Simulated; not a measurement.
# BCl+ (doublet): the correlation ladder, cc-pVDZ, part 2 of 2

Gaussian basis; cc-pVDZ, core rule «outside noble gas», up to 6 orbitals frozen. The steps go on from the part before.

### Step 10. CCSDTQ on ROHF

Input file in.yaml:

```yaml
crystal:
  periodic: [false, false, false]
  atoms:
    - {symbol: B, position_ang: [0.000000, 0.000000, 0.000000]}
    - {symbol: Cl, position_ang: [0.000000, 0.000000, 1.696600]}
basis:
  gaussian: {orbitals: cc-pVDZ}
total_charge: 1
magnetization: {spin_polarized: false, initial_magnetization: 1}
correlation: {method: ccsdtq, electrons: outside_noble_gas}
```

Started as:

```bash
> dft run in.yaml --threads 2 --pin off --events-out ev --progress --plain --max-ram 16896MiB --backend cuda --devices 0, --max-vram 18GiB
```

The program printed:

```text
Functional definition: HF
  name "HF"
  cite "Fock, Z. Phys. 61, 126 (1930) doi:10.1007/BF01340294"
  parent pbe
  exchange = exact_x
  correlation = 0
585 factors; integrals over basis functions are off by at most 2.0e-7 eV
mean field evaluation 1: about -13162.0782 eV, gradient 2.4e1 eV
mean field evaluation 2: about -13162.1105 eV, gradient 2.4e1 eV
mean field evaluation 4: about -13164.8962 eV, gradient 2.3e0 eV
mean field evaluation 8: about -13165.0014 eV, gradient 1.1e-1 eV
mean field evaluation 16: about -13163.7286 eV, gradient 1.7e1 eV
mean field evaluation 32: about -13161.0697 eV, gradient 1.5e-3 eV
mean field -13165.00151564 eV, -483.8048821414 hartree, gradient 1.3e-6 eV, S^2 0.750000; 0 other end points of the search recorded, 0 dependent functions left out
6 core orbitals not correlated: weight in the atoms' cores, before any rotation towards them, 1.000 or more for the frozen orbitals, at most 0.000 for the correlated occupied ones
reference -13165.00151564 eV, -483.8048821414 hartree; 5, 4 occupied and 21, 22 virtual orbitals, 585 factors
second order -4.72890853 eV of doubles, -0.01723909 eV of singles
cycle   1  -5.00526347 eV  change   -2.6e-1 eV  update   9.4e-2
cycle   2  -5.26835526 eV  change   -2.6e-1 eV  update   5.4e-2
cycle   3  -5.52306653 eV  change   -2.5e-1 eV  update   3.3e-2
cycle   4  -5.50103700 eV  change    2.2e-2 eV  update   1.3e-2
cycle   5  -5.49635062 eV  change    4.7e-3 eV  update   8.7e-3
cycle   6  -5.50700094 eV  change   -1.1e-2 eV  update   5.3e-3
cycle   7  -5.50854686 eV  change   -1.5e-3 eV  update   2.2e-3
cycle   8  -5.50743689 eV  change    1.1e-3 eV  update   1.7e-3
cycle   9  -5.50835512 eV  change   -9.2e-4 eV  update   8.7e-4
cycle  10  -5.50882027 eV  change   -4.7e-4 eV  update   6.0e-4
cycle  11  -5.50866170 eV  change    1.6e-4 eV  update   4.0e-4
cycle  12  -5.50874982 eV  change   -8.8e-5 eV  update   1.7e-4
cycle  13  -5.50869764 eV  change    5.2e-5 eV  update   5.2e-5
cycle  14  -5.50868199 eV  change    1.6e-5 eV  update   4.1e-5
cycle  15  -5.50869306 eV  change   -1.1e-5 eV  update   1.5e-5
cycle  16  -5.50869982 eV  change   -6.8e-6 eV  update   6.8e-6
cycle  17  -5.50870103 eV  change   -1.2e-6 eV  update   4.0e-6
cycle  18  -5.50870200 eV  change   -9.7e-7 eV  update   2.1e-6
cycle  19  -5.50870205 eV  change   -4.2e-8 eV  update   1.5e-6
cycle  20  -5.50870163 eV  change    4.2e-7 eV  update   5.3e-7
Total energy: -13170.51021727 eV, -484.0073231924 hartree
```

Run time: 14 s. Hardware: 1 × H100 (card shared with other runs) with 2 threads of AMD EPYC 7R13, shared host; peak host memory 0.86 GiB.

From the report: correlation -5.5087 eV; T1 0.032; largest double amplitude 0.06.

### Step 11. CCSDTQ on UHF

in.yaml: that of step 10 with these lines changed.

```diff
@@ -8,3 +8,3 @@
 total_charge: 1
-magnetization: {spin_polarized: false, initial_magnetization: 1}
+magnetization: {spin_polarized: true, initial_magnetization: 1}
 correlation: {method: ccsdtq, electrons: outside_noble_gas}
```

The command is unchanged.

The program printed:

```text
Functional definition: HF
  name "HF"
  cite "Fock, Z. Phys. 61, 126 (1930) doi:10.1007/BF01340294"
  parent pbe
  exchange = exact_x
  correlation = 0
585 factors; integrals over basis functions are off by at most 2.0e-7 eV
mean field evaluation 1: about -13162.0147 eV, gradient 1.9e1 eV
mean field evaluation 2: about -13162.0474 eV, gradient 1.9e1 eV
mean field evaluation 4: about -13164.8868 eV, gradient 2.5e0 eV
mean field evaluation 8: about -13165.0328 eV, gradient 4.0e-1 eV
mean field evaluation 16: about -13165.0381 eV, gradient 2.4e-6 eV
mean field evaluation 32: about -13161.1876 eV, gradient 1.5e-1 eV
mean field evaluation 64: about -13161.1884 eV, gradient 8.0e-4 eV
mean field -13165.03814763 eV, -483.8062283420 hartree, gradient 2.4e-6 eV, S^2 0.759552; 0 other end points of the search recorded, 0 dependent functions left out
6 core orbitals not correlated: weight in the atoms' cores, before any rotation towards them, 1.000 or more for the frozen orbitals, at most 0.000 for the correlated occupied ones
reference -13165.03814763 eV, -483.8062283420 hartree; 5, 4 occupied and 21, 22 virtual orbitals, 585 factors
second order -4.72892040 eV of doubles, -0.00000000 eV of singles
cycle   1  -4.98135698 eV  change   -2.5e-1 eV  update   9.2e-2
cycle   2  -5.23734629 eV  change   -2.6e-1 eV  update   5.3e-2
cycle   3  -5.47959770 eV  change   -2.4e-1 eV  update   3.1e-2
cycle   4  -5.46131620 eV  change    1.8e-2 eV  update   1.3e-2
cycle   5  -5.45816261 eV  change    3.2e-3 eV  update   8.8e-3
cycle   6  -5.47011139 eV  change   -1.2e-2 eV  update   5.5e-3
cycle   7  -5.47234718 eV  change   -2.2e-3 eV  update   2.7e-3
cycle   8  -5.47112281 eV  change    1.2e-3 eV  update   1.9e-3
cycle   9  -5.47186846 eV  change   -7.5e-4 eV  update   8.7e-4
cycle  10  -5.47230859 eV  change   -4.4e-4 eV  update   5.5e-4
cycle  11  -5.47203433 eV  change    2.7e-4 eV  update   3.3e-4
cycle  12  -5.47209684 eV  change   -6.3e-5 eV  update   1.2e-4
cycle  13  -5.47204774 eV  change    4.9e-5 eV  update   6.0e-5
cycle  14  -5.47203612 eV  change    1.2e-5 eV  update   5.4e-5
cycle  15  -5.47205300 eV  change   -1.7e-5 eV  update   2.0e-5
cycle  16  -5.47206085 eV  change   -7.8e-6 eV  update   6.3e-6
cycle  17  -5.47206206 eV  change   -1.2e-6 eV  update   3.4e-6
cycle  18  -5.47206316 eV  change   -1.1e-6 eV  update   2.0e-6
cycle  19  -5.47206361 eV  change   -4.6e-7 eV  update   1.2e-6
cycle  20  -5.47206330 eV  change    3.1e-7 eV  update   5.2e-7
Total energy: -13170.51021093 eV, -484.0073229592 hartree
```

It took 14 s on 1 × H100 (card shared with other runs) with 2 threads of AMD EPYC 7R13, shared host; peak host memory 0.86 GiB.

From the report: ⟨S²⟩ of the determinant 0.760 (pure doublet: 0.75); correlation -5.4721 eV; T1 0.027; largest double amplitude 0.06.

### Step 12. CASSCF and MRCISD+Q, 9 electrons in 8 orbitals

Input file in.yaml:

```yaml
crystal:
  periodic: [false, false, false]
  atoms:
    - {symbol: B, position_ang: [0.000000, 0.000000, 0.000000]}
    - {symbol: Cl, position_ang: [0.000000, 0.000000, 1.696600]}
basis:
  gaussian: {orbitals: cc-pVDZ}
total_charge: 1
magnetization: {spin_polarized: false, initial_magnetization: 1}
correlation: {method: fic_mrcisd_q, electrons: outside_noble_gas, active_space: {window: {electrons: 9, orbitals: 8}, shells: [{species: B, l: s, shell: 2}, {species: B, l: p, shell: 2}, {species: Cl, l: s, shell: 3}, {species: Cl, l: p, shell: 3}]}}
```

Started as:

```bash
> dft run in.yaml --threads 1 --pin off --events-out ev --progress --plain --max-ram 2816MiB --backend cpu
```

The program printed:

```text
Functional definition: HF
  name "HF"
  cite "Fock, Z. Phys. 61, 126 (1930) doi:10.1007/BF01340294"
  parent pbe
  exchange = exact_x
  correlation = 0
585 factors; integrals over basis functions are off by at most 2.0e-7 eV
mean field evaluation 1: about -13162.0782 eV, gradient 2.4e1 eV
mean field evaluation 2: about -13162.1105 eV, gradient 2.4e1 eV
mean field evaluation 4: about -13164.8962 eV, gradient 2.3e0 eV
mean field evaluation 8: about -13165.0014 eV, gradient 1.1e-1 eV
mean field -13165.00151564 eV, -483.8048821414 hartree, gradient 1.3e-6 eV, S^2 0.750000; 0 other end points of the search recorded, 0 dependent functions left out
reference -13165.00151564 eV, -483.8048821414 hartree; 11, 10 occupied and 21, 22 virtual orbitals, 585 factors
state -13166.92637577 eV, -483.8756194465 hartree
contracted CI cycle   1: correlation 0.00000000 eV, 0.0000000000 hartree, residual 1.54e1 eV
contracted CI cycle   2: correlation -3.23871349 eV, -0.1190205256 hartree, residual 2.97e0 eV
contracted CI cycle   3: correlation -3.36177582 eV, -0.1235429826 hartree, residual 6.44e-1 eV
contracted CI cycle   4: correlation -3.36836544 eV, -0.1237851467 hartree, residual 1.57e-1 eV
contracted CI cycle   5: correlation -3.36871105 eV, -0.1237978477 hartree, residual 3.45e-2 eV
contracted CI cycle   6: correlation -3.36872740 eV, -0.1237984486 hartree, residual 8.64e-3 eV
contracted CI cycle   7: correlation -3.36872839 eV, -0.1237984850 hartree, residual 2.22e-3 eV
contracted CI cycle   8: correlation -3.36872846 eV, -0.1237984875 hartree, residual 5.55e-4 eV
state -13166.92637577 eV, -483.8756194465 hartree; corrected -13170.47177699 eV, -484.0059105379 hartree
Total energy: -13170.47177699 eV, -484.0059105379 hartree
Checks for a lower state left out: starts, orbital_swaps
```

Wall time 2.5 s (1 thread of AMD EPYC 7R13, shared host).

From the report: 1,000 determinants; active occupations 2.00, 1.97, 1.97, 1.96, 1.00, 0.03, 0.03, 0.03.

### Step 13. CASSCF and MRCISD+Q(relaxed), 9 electrons in 8 orbitals

Input file in.yaml:

```yaml
crystal:
  periodic: [false, false, false]
  atoms:
    - {symbol: B, position_ang: [0.000000, 0.000000, 0.000000]}
    - {symbol: Cl, position_ang: [0.000000, 0.000000, 1.696600]}
basis:
  gaussian: {orbitals: cc-pVDZ}
total_charge: 1
magnetization: {spin_polarized: false, initial_magnetization: 1}
correlation: {method: fic_mrcisd_q_relaxed, electrons: outside_noble_gas, active_space: {window: {electrons: 9, orbitals: 8}, shells: [{species: B, l: s, shell: 2}, {species: B, l: p, shell: 2}, {species: Cl, l: s, shell: 3}, {species: Cl, l: p, shell: 3}]}}
```

Same command.

The program printed:

```text
Functional definition: HF
  name "HF"
  cite "Fock, Z. Phys. 61, 126 (1930) doi:10.1007/BF01340294"
  parent pbe
  exchange = exact_x
  correlation = 0
585 factors; integrals over basis functions are off by at most 2.0e-7 eV
mean field evaluation 1: about -13162.0782 eV, gradient 2.4e1 eV
mean field evaluation 2: about -13162.1105 eV, gradient 2.4e1 eV
mean field evaluation 4: about -13164.8962 eV, gradient 2.3e0 eV
mean field evaluation 8: about -13165.0014 eV, gradient 1.1e-1 eV
mean field -13165.00151564 eV, -483.8048821414 hartree, gradient 1.3e-6 eV, S^2 0.750000; 0 other end points of the search recorded, 0 dependent functions left out
reference -13165.00151564 eV, -483.8048821414 hartree; 11, 10 occupied and 21, 22 virtual orbitals, 585 factors
state -13166.92637577 eV, -483.8756194465 hartree
contracted CI cycle   1: correlation 0.00000000 eV, 0.0000000000 hartree, residual 1.54e1 eV
contracted CI cycle   2: correlation -3.23871349 eV, -0.1190205256 hartree, residual 3.12e0 eV
contracted CI cycle   3: correlation -3.37917808 eV, -0.1241825041 hartree, residual 9.49e-1 eV
contracted CI cycle   4: correlation -3.39485333 eV, -0.1247585589 hartree, residual 4.23e-1 eV
contracted CI cycle   5: correlation -3.39783441 eV, -0.1248681116 hartree, residual 2.30e-1 eV
contracted CI cycle   6: correlation -3.39861506 eV, -0.1248967999 hartree, residual 1.09e-1 eV
contracted CI cycle   7: correlation -3.39879821 eV, -0.1249035305 hartree, residual 4.63e-2 eV
contracted CI cycle   8: correlation -3.39882758 eV, -0.1249046097 hartree, residual 2.15e-2 eV
contracted CI cycle   9: correlation -3.39883340 eV, -0.1249048238 hartree, residual 9.29e-3 eV
contracted CI cycle  10: correlation -3.39883464 eV, -0.1249048693 hartree, residual 4.47e-3 eV
contracted CI cycle  11: correlation -3.39883493 eV, -0.1249048797 hartree, residual 2.22e-3 eV
contracted CI cycle  12: correlation -3.39883501 eV, -0.1249048827 hartree, residual 1.03e-3 eV
state -13166.92637577 eV, -483.8756194465 hartree; corrected -13170.50989437 eV, -484.0073113258 hartree
Total energy: -13170.50989437 eV, -484.0073113258 hartree
Checks for a lower state left out: starts, orbital_swaps
```

It took 3 s on 1 thread of AMD EPYC 7R13, shared host; peak memory 0.25 GiB.

From the report: 1,000 determinants; active occupations 2.00, 1.97, 1.97, 1.96, 1.00, 0.03, 0.03, 0.03.

### Step 14. CASSCF and NEVPT2, 9 electrons in 8 orbitals

Input file in.yaml:

```yaml
crystal:
  periodic: [false, false, false]
  atoms:
    - {symbol: B, position_ang: [0.000000, 0.000000, 0.000000]}
    - {symbol: Cl, position_ang: [0.000000, 0.000000, 1.696600]}
basis:
  gaussian: {orbitals: cc-pVDZ}
total_charge: 1
magnetization: {spin_polarized: false, initial_magnetization: 1}
correlation: {method: sc_nevpt2, electrons: outside_noble_gas, active_space: {window: {electrons: 9, orbitals: 8}, shells: [{species: B, l: s, shell: 2}, {species: B, l: p, shell: 2}, {species: Cl, l: s, shell: 3}, {species: Cl, l: p, shell: 3}]}}
```

The command is unchanged.

The program printed:

```text
Functional definition: HF
  name "HF"
  cite "Fock, Z. Phys. 61, 126 (1930) doi:10.1007/BF01340294"
  parent pbe
  exchange = exact_x
  correlation = 0
585 factors; integrals over basis functions are off by at most 2.0e-7 eV
mean field evaluation 1: about -13162.0782 eV, gradient 2.4e1 eV
mean field evaluation 2: about -13162.1105 eV, gradient 2.4e1 eV
mean field evaluation 4: about -13164.8962 eV, gradient 2.3e0 eV
mean field evaluation 8: about -13165.0014 eV, gradient 1.1e-1 eV
mean field -13165.00151564 eV, -483.8048821414 hartree, gradient 1.3e-6 eV, S^2 0.750000; 0 other end points of the search recorded, 0 dependent functions left out
reference -13165.00151564 eV, -483.8048821414 hartree; 11, 10 occupied and 21, 22 virtual orbitals, 585 factors
state -13166.92637577 eV, -483.8756194465 hartree
state -13166.92637577 eV, -483.8756194465 hartree; corrected -13169.74156466 eV, -483.9790757299 hartree
Total energy: -13169.74156466 eV, -483.9790757299 hartree
Checks for a lower state left out: starts, orbital_swaps
```

It took 1.7 s on 1 thread of AMD EPYC 7R13, shared host.

From the report: 1,000 determinants; active occupations 2.00, 1.97, 1.97, 1.96, 1.00, 0.03, 0.03, 0.03.

### Step 15. Natural occupations

Natural occupations of the CASSCF valence state about the gap (report; correlated orbitals 1 to 8): 1.998, 1.971, 1.971, 1.965, 1.001, 0.033, 0.033, 0.027. The count of effectively unpaired electrons, Σ n²(2 − n)², is 1.02; a single determinant of this spin has 1.

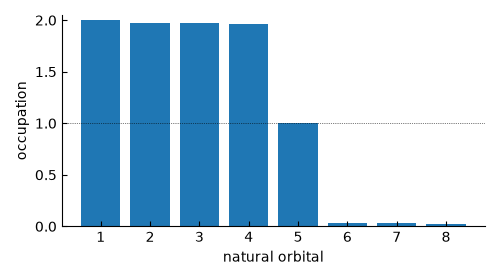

Natural occupations of the CASSCF valence state.

### Step 16. The ladder

The yardstick is UCCSDTQ, where the cluster series has nearly closed. Rows without a time come out of other runs: HF, MP2 and CCSD of CCSD(T), CCSDT of CCSDT(Q), CASSCF and MRCISD of the multireference runs. The times of RCCSD(T), UCCSD(T) include forces.

Differences are taken before rounding.

| method | energy from the lowest RHF (kcal/mol) | from UCCSDTQ (kcal/mol) | time |
| --- | --- | --- | --- |
| RHF | 0.00 | +127.03 |  |
| UHF | -0.84 | +126.19 |  |
| RMP2 | -109.45 | +17.59 |  |
| UMP2 | -109.90 | +17.14 |  |
| CISD | -114.58 | +12.45 | 0.57 s |
| RCCSD | -121.06 | +5.97 |  |
| UCCSD | -121.07 | +5.97 |  |
| RCCSD(T) | -126.07 | +0.97 | 0.91 s |
| UCCSD(T) | -126.06 | +0.97 | 0.91 s |
| BCCD(T) | -126.07 | +0.97 | 0.76 s |
| RCCSDT | -126.75 | +0.28 |  |
| UCCSDT | -126.74 | +0.29 |  |
| CISDTQ | -126.43 | +0.60 | 3.3 s (GPU) |
| RCCSDT(Q) | -126.95 | +0.08 | 4.7 s |
| UCCSDT(Q) | -127.12 | -0.09 | 4.1 s |
| RCCSDTQ | -127.03 | 0.00 | 14 s (GPU) |
| UCCSDTQ | -127.03 | 0 | 14 s (GPU) |
| CASSCF valence | -44.39 | +82.65 |  |
| NEVPT2 valence | -109.31 | +17.73 | 1.7 s |
| MRCISD valence | -122.07 | +4.96 |  |
| MRCISD+Q valence | -126.15 | +0.89 | 2.5 s |
| MRCISD+Q(relaxed) valence | -127.03 | +0.01 | 3 s |

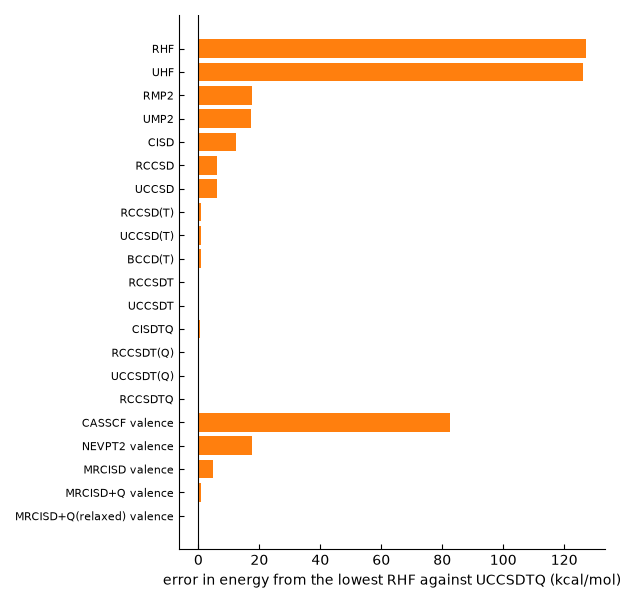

How far each level lands from UCCSDTQ.

Some runs used a GPU and others CPU threads alone; cost is compared among the CPU runs only.

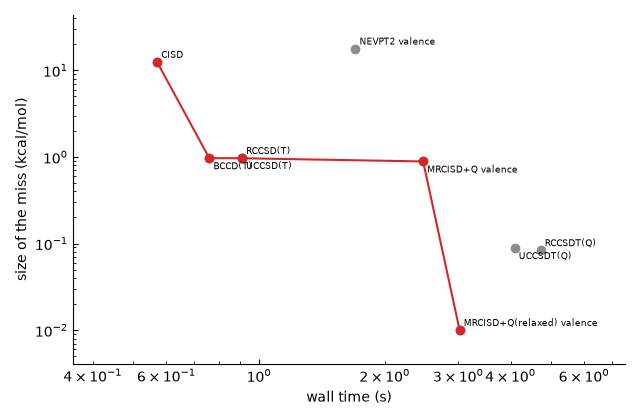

Accuracy for the time spent; red marks the levels that beat every quicker one drawn. Misses under 0.01 kcal/mol are drawn at that value. Times are from a shared host.

### Step 17. Summary of results

The summary covers parts 1 to 2.

| quantity | value |
| --- | --- |
| UCCSDTQ below the RHF energy | -5.5087 eV |
| RMP2 from UCCSDTQ | +17.59 kcal/mol |
| UMP2 from UCCSDTQ | +17.14 kcal/mol |
| RCCSD from UCCSDTQ | +5.97 kcal/mol |
| RCCSD(T) from UCCSDTQ | +0.97 kcal/mol |
| UCCSD(T) from UCCSDTQ | +0.97 kcal/mol |
| RCCSDT(Q) from UCCSDTQ | +0.08 kcal/mol |
| UCCSDT(Q) from UCCSDTQ | -0.09 kcal/mol |
| NEVPT2 valence from UCCSDTQ | +17.73 kcal/mol |
| MRCISD+Q valence from UCCSDTQ | +0.89 kcal/mol |
| MRCISD+Q(relaxed) valence from UCCSDTQ | +0.01 kcal/mol |
| levels within 1 kcal/mol (43 meV) | RCCSD(T), UCCSD(T), BCCD(T), RCCSDT, UCCSDT, CISDTQ, RCCSDT(Q), UCCSDT(Q), RCCSDTQ, MRCISD+Q valence, MRCISD+Q(relaxed) valence |
| T1 diagnostic | 0.031 |
| effectively unpaired electrons | 1.02 |

In words: RCCSD(T) misses by +0.97 kcal/mol, 0.8 % of the correlation energy. One determinant dominates. Of the multireference levels listed MRCISD+Q(relaxed) valence comes nearest in total energy (+0.01 kcal/mol), which doesn't show that its space is the better one. These misses are within one basis, not against nature; the frozen cores of restricted and unrestricted runs differ, which can shift their rows.

MRCISD+Q(relaxed) valence reaches 0.01 kcal/mol from the reference in 3 s; the quickest level in the cost chart, CISD, takes 0.57 s and misses by 12.45 kcal/mol.
